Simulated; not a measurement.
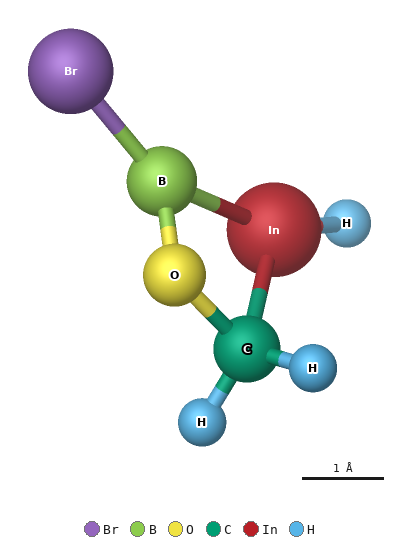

Fig. 1: The starting structure (ball-and-stick view, seen at a tilt). Sticks mark near contacts. Bond lengths as drawn: B–Br 1.92 Å, B–In 2.28 Å, B–O 1.34 Å, C–H 1.09 Å, C–In 2.24 Å, C–O 1.46 Å and H–In 1.71 Å.

**Molecular dynamics, with input and output: CH₃BBrInO (part 1 of 2)**

CH₃BBrInO, computed with RKS BLYP/def2-SVP.

The geometry comes from this level: PBE0-D4/def2-TZVP.

## Input file
```yaml
crystal:
  periodic: [false, false, false]
  atoms:
    - {symbol: Br, position_ang: [-2.949740, -1.009696, -0.973702]}
    - {symbol: B, position_ang: [-1.211665, -0.484440, -0.364172]}
    - {symbol: O, position_ang: [-0.689393, 0.699775, -0.712628]}
    - {symbol: C, position_ang: [0.642365, 0.924561, -0.151608]}
    - {symbol: In, position_ang: [0.613716, -1.068203, 0.863621]}
    - {symbol: H, position_ang: [1.331937, 1.087783, -0.981617]}
    - {symbol: H, position_ang: [0.600580, 1.829735, 0.456687]}
    - {symbol: H, position_ang: [1.662190, -1.979515, 1.863419]}
basis:
  gaussian: {orbitals: def2-SVP}
hamiltonian: {xc: {name: BLYP}}
md: {timestep: 1 fs, n_steps: 50, ensemble: nvt_nose_hoover, temperature: 300, initial_velocities: maxwell_boltzmann, seed: 998}
```

Command:
```bash
dft run in.yaml --threads 4 --pin off --events-out ev --progress --plain --max-ram 10444MiB
```

## What the program printed
```
Functional definition: BLYP
  name "BLYP"
  cite "Becke, Phys. Rev. A 38, 3098 (1988) doi:10.1103/PhysRevA.38.3098"
  cite "Lee, Yang & Parr, Phys. Rev. B 37, 785 (1988) doi:10.1103/PhysRevB.37.785"
  parameter beta = 0.0042
  parameter a = 0.04918
  parameter b = 0.132
  parameter c = 0.2533
  parameter d = 0.349
  exchange = b88_x(beta = beta)
  correlation = lyp_c(a = a, b = b, c = c, d = d)
1290 factors; their error is unknown
mean field evaluation 1: about -79006.3367 eV, gradient 6.3e1 eV
mean field evaluation 2: about -78872.9307 eV, gradient 2.1e2 eV
mean field evaluation 4: about -79014.9238 eV, gradient 2.8e1 eV
mean field evaluation 8: about -79016.3958 eV, gradient 3.2e-1 eV
mean field evaluation 16: about -79016.3198 eV, gradient 9.0e-5 eV
mean field -79016.31977114 eV, -2903.7961924041 hartree, gradient 1.8e-5 eV, S^2 0.000000; 0 other end points of the search recorded, 0 dependent functions left out
the calculation of the forces begins
reference -79016.32013973 eV, -2903.7962059497 hartree; 39, 39 occupied and 76, 76 virtual orbitals, 1290 factors
md step     0: t =     0.00 fs  T =   300.0 K  F+E_penalty+E_count = -79016.31977114 eV  E_kin = 0.232668 eV  conserved = -79016.08710314 eV  (29 SCF iters)
these checks for a lower state are left out or cut short: starts, cluster_reference, orbital_swaps, neighbouring_geometries, increment
1290 factors; their error is unknown
mean field -79016.31624848 eV, -2903.7960629487 hartree, gradient 2.7e-5 eV, S^2 0.000000; 0 other end points of the search recorded, 0 dependent functions left out
the calculation of the forces begins
reference -79016.31661795 eV, -2903.7960765266 hartree; 39, 39 occupied and 76, 76 virtual orbitals, 1290 factors
md step     1: t =     1.00 fs  T =   296.7 K  F+E_penalty+E_count = -79016.31624848 eV  E_kin = 0.230088 eV  conserved = -79016.08616050 eV  (30 SCF iters)
[... from here on the SCF iterations and repeated set-up lines of each step are left out, up to the last step ...]
md step     2: t =     2.00 fs  T =   287.0 K  F+E_penalty+E_count = -79016.30848950 eV  E_kin = 0.222565 eV  conserved = -79016.08592537 eV  (31 SCF iters)
md step     3: t =     3.00 fs  T =   274.6 K  F+E_penalty+E_count = -79016.29957799 eV  E_kin = 0.213000 eV  conserved = -79016.08658140 eV  (31 SCF iters)
md step     4: t =     4.00 fs  T =   249.4 K  F+E_penalty+E_count = -79016.28020659 eV  E_kin = 0.193418 eV  conserved = -79016.08679757 eV  (32 SCF iters)
md step     5: t =     5.00 fs  T =   207.7 K  F+E_penalty+E_count = -79016.24707076 eV  E_kin = 0.161107 eV  conserved = -79016.08598415 eV  (33 SCF iters)
md step     6: t =     6.00 fs  T =   164.0 K  F+E_penalty+E_count = -79016.21197390 eV  E_kin = 0.127156 eV  conserved = -79016.08485649 eV  (32 SCF iters)
md step     7: t =     7.00 fs  T =   138.7 K  F+E_penalty+E_count = -79016.19187380 eV  E_kin = 0.107597 eV  conserved = -79016.08434015 eV  (32 SCF iters)
md step     8: t =     8.00 fs  T =   141.8 K  F+E_penalty+E_count = -79016.19467889 eV  E_kin = 0.109980 eV  conserved = -79016.08479768 eV  (33 SCF iters)
md step     9: t =     9.00 fs  T =   164.7 K  F+E_penalty+E_count = -79016.21342540 eV  E_kin = 0.127716 eV  conserved = -79016.08585931 eV  (33 SCF iters)
md step    10: t =    10.00 fs  T =   188.0 K  F+E_penalty+E_count = -79016.23221203 eV  E_kin = 0.145837 eV  conserved = -79016.08659573 eV  (32 SCF iters)
md step    11: t =    11.00 fs  T =   199.1 K  F+E_penalty+E_count = -79016.24044454 eV  E_kin = 0.154453 eV  conserved = -79016.08630114 eV  (31 SCF iters)
md step    12: t =    12.00 fs  T =   202.9 K  F+E_penalty+E_count = -79016.24259311 eV  E_kin = 0.157398 eV  conserved = -79016.08560752 eV  (30 SCF iters)
md step    13: t =    13.00 fs  T =   210.3 K  F+E_penalty+E_count = -79016.24846480 eV  E_kin = 0.163097 eV  conserved = -79016.08589684 eV  (30 SCF iters)
md step    14: t =    14.00 fs  T =   216.4 K  F+E_penalty+E_count = -79016.25413213 eV  E_kin = 0.167812 eV  conserved = -79016.08697920 eV  (30 SCF iters)
md step    15: t =    15.00 fs  T =   204.1 K  F+E_penalty+E_count = -79016.24474225 eV  E_kin = 0.158308 eV  conserved = -79016.08723144 eV  (29 SCF iters)
md step    16: t =    16.00 fs  T =   170.0 K  F+E_penalty+E_count = -79016.21705545 eV  E_kin = 0.131865 eV  conserved = -79016.08611901 eV  (30 SCF iters)
md step    17: t =    17.00 fs  T =   134.0 K  F+E_penalty+E_count = -79016.18761715 eV  E_kin = 0.103941 eV  conserved = -79016.08472310 eV  (31 SCF iters)
md step    18: t =    18.00 fs  T =   121.6 K  F+E_penalty+E_count = -79016.17743689 eV  E_kin = 0.094286 eV  conserved = -79016.08430726 eV  (31 SCF iters)
md step    19: t =    19.00 fs  T =   140.5 K  F+E_penalty+E_count = -79016.19290321 eV  E_kin = 0.108970 eV  conserved = -79016.08521473 eV  (31 SCF iters)
md step    20: t =    20.00 fs  T =   173.9 K  F+E_penalty+E_count = -79016.22016127 eV  E_kin = 0.134856 eV  conserved = -79016.08674988 eV  (31 SCF iters)
md step    21: t =    21.00 fs  T =   193.1 K  F+E_penalty+E_count = -79016.23573402 eV  E_kin = 0.149724 eV  conserved = -79016.08765846 eV  (31 SCF iters)
md step    22: t =    22.00 fs  T =   181.4 K  F+E_penalty+E_count = -79016.22583431 eV  E_kin = 0.140657 eV  conserved = -79016.08704384 eV  (31 SCF iters)
md step    23: t =    23.00 fs  T =   149.5 K  F+E_penalty+E_count = -79016.19938253 eV  E_kin = 0.115942 eV  conserved = -79016.08550965 eV  (31 SCF iters)
md step    24: t =    24.00 fs  T =   123.7 K  F+E_penalty+E_count = -79016.17847991 eV  E_kin = 0.095899 eV  conserved = -79016.08482903 eV  (32 SCF iters)
md step    25: t =    25.00 fs  T =   116.1 K  F+E_penalty+E_count = -79016.17312364 eV  E_kin = 0.090041 eV  conserved = -79016.08549888 eV  (32 SCF iters)
md step    26: t =    26.00 fs  T =   116.6 K  F+E_penalty+E_count = -79016.17399630 eV  E_kin = 0.090459 eV  conserved = -79016.08612848 eV  (33 SCF iters)
md step    27: t =    27.00 fs  T =   114.3 K  F+E_penalty+E_count = -79016.17162503 eV  E_kin = 0.088632 eV  conserved = -79016.08576860 eV  (32 SCF iters)
md step    28: t =    28.00 fs  T =   114.4 K  F+E_penalty+E_count = -79016.17069625 eV  E_kin = 0.088741 eV  conserved = -79016.08492514 eV  (33 SCF iters)
md step    29: t =    29.00 fs  T =   131.8 K  F+E_penalty+E_count = -79016.18353102 eV  E_kin = 0.102183 eV  conserved = -79016.08453984 eV  (33 SCF iters)
md step    30: t =    30.00 fs  T =   173.1 K  F+E_penalty+E_count = -79016.21584667 eV  E_kin = 0.134238 eV  conserved = -79016.08508948 eV  (32 SCF iters)
md step    31: t =    31.00 fs  T =   227.7 K  F+E_penalty+E_count = -79016.25908545 eV  E_kin = 0.176615 eV  conserved = -79016.08634458 eV  (33 SCF iters)
md step    32: t =    32.00 fs  T =   272.1 K  F+E_penalty+E_count = -79016.29410370 eV  E_kin = 0.211049 eV  conserved = -79016.08742981 eV  (31 SCF iters)
md step    33: t =    33.00 fs  T =   286.8 K  F+E_penalty+E_count = -79016.30486041 eV  E_kin = 0.222436 eV  conserved = -79016.08736662 eV  (31 SCF iters)
md step    34: t =    34.00 fs  T =   273.4 K  F+E_penalty+E_count = -79016.29270758 eV  E_kin = 0.212003 eV  conserved = -79016.08621887 eV  (30 SCF iters)
md step    35: t =    35.00 fs  T =   252.0 K  F+E_penalty+E_count = -79016.27469101 eV  E_kin = 0.195405 eV  conserved = -79016.08534228 eV  (30 SCF iters)
md step    36: t =    36.00 fs  T =   238.8 K  F+E_penalty+E_count = -79016.26414825 eV  E_kin = 0.185238 eV  conserved = -79016.08548096 eV  (30 SCF iters)
md step    37: t =    37.00 fs  T =   233.8 K  F+E_penalty+E_count = -79016.26001998 eV  E_kin = 0.181306 eV  conserved = -79016.08578869 eV  (30 SCF iters)
md step    38: t =    38.00 fs  T =   232.1 K  F+E_penalty+E_count = -79016.25800198 eV  E_kin = 0.180013 eV  conserved = -79016.08556959 eV  (29 SCF iters)
md step    39: t =    39.00 fs  T =   237.0 K  F+E_penalty+E_count = -79016.26088046 eV  E_kin = 0.183789 eV  conserved = -79016.08519285 eV  (31 SCF iters)
md step    40: t =    40.00 fs  T =   254.5 K  F+E_penalty+E_count = -79016.27400045 eV  E_kin = 0.197415 eV  conserved = -79016.08524137 eV  (31 SCF iters)
md step    41: t =    41.00 fs  T =   283.4 K  F+E_penalty+E_count = -79016.29637765 eV  E_kin = 0.219765 eV  conserved = -79016.08588379 eV  (30 SCF iters)
md step    42: t =    42.00 fs  T =   310.5 K  F+E_penalty+E_count = -79016.31769600 eV  E_kin = 0.240833 eV  conserved = -79016.08681839 eV  (32 SCF iters)
md step    43: t =    43.00 fs  T =   318.1 K  F+E_penalty+E_count = -79016.32331044 eV  E_kin = 0.246689 eV  conserved = -79016.08730306 eV  (30 SCF iters)
md step    44: t =    44.00 fs  T =   297.7 K  F+E_penalty+E_count = -79016.30608361 eV  E_kin = 0.230866 eV  conserved = -79016.08661010 eV  (31 SCF iters)
md step    45: t =    45.00 fs  T =   262.5 K  F+E_penalty+E_count = -79016.27671544 eV  E_kin = 0.203607 eV  conserved = -79016.08515143 eV  (33 SCF iters)
md step    46: t =    46.00 fs  T =   238.1 K  F+E_penalty+E_count = -79016.25660280 eV  E_kin = 0.184677 eV  conserved = -79016.08455740 eV  (33 SCF iters)
md step    47: t =    47.00 fs  T =   235.1 K  F+E_penalty+E_count = -79016.25452137 eV  E_kin = 0.182316 eV  conserved = -79016.08540219 eV  (33 SCF iters)
md step    48: t =    48.00 fs  T =   240.0 K  F+E_penalty+E_count = -79016.25861753 eV  E_kin = 0.186109 eV  conserved = -79016.08628375 eV  (32 SCF iters)
md step    49: t =    49.00 fs  T =   237.2 K  F+E_penalty+E_count = -79016.25574247 eV  E_kin = 0.183999 eV  conserved = -79016.08610935 eV  (32 SCF iters)
these checks for a lower state are left out or cut short: starts, cluster_reference, orbital_swaps, neighbouring_geometries, increment
1290 factors; their error is unknown
mean field -79016.24773184 eV, -2903.7935450088 hartree, gradient 1.2e-5 eV, S^2 0.000000; 0 other end points of the search recorded, 0 dependent functions left out
the calculation of the forces begins
reference -79016.24810530 eV, -2903.7935587332 hartree; 39, 39 occupied and 76, 76 virtual orbitals, 1290 factors
1290 factors; their error is unknown
mean field evaluation 416: about -79016.3140 eV, gradient 2.0e0 eV
mean field -79016.24773184 eV, -2903.7935450088 hartree, gradient 1.2e-5 eV, S^2 0.000000; 1 other end points of the search recorded, 0 dependent functions left out
the calculation of the forces begins
reference -79016.24810530 eV, -2903.7935587332 hartree; 39, 39 occupied and 76, 76 virtual orbitals, 1290 factors
md step    50: t =    50.00 fs  T =   228.7 K  F+E_penalty+E_count = -79016.24773184 eV  E_kin = 0.177356 eV  conserved = -79016.08532835 eV  (31 SCF iters)
```

The run behind this (8 atoms in its input) took 57 s on 4 threads of Arm Neoverse V2. The host was shared, so the time is rough. The program was a development build.
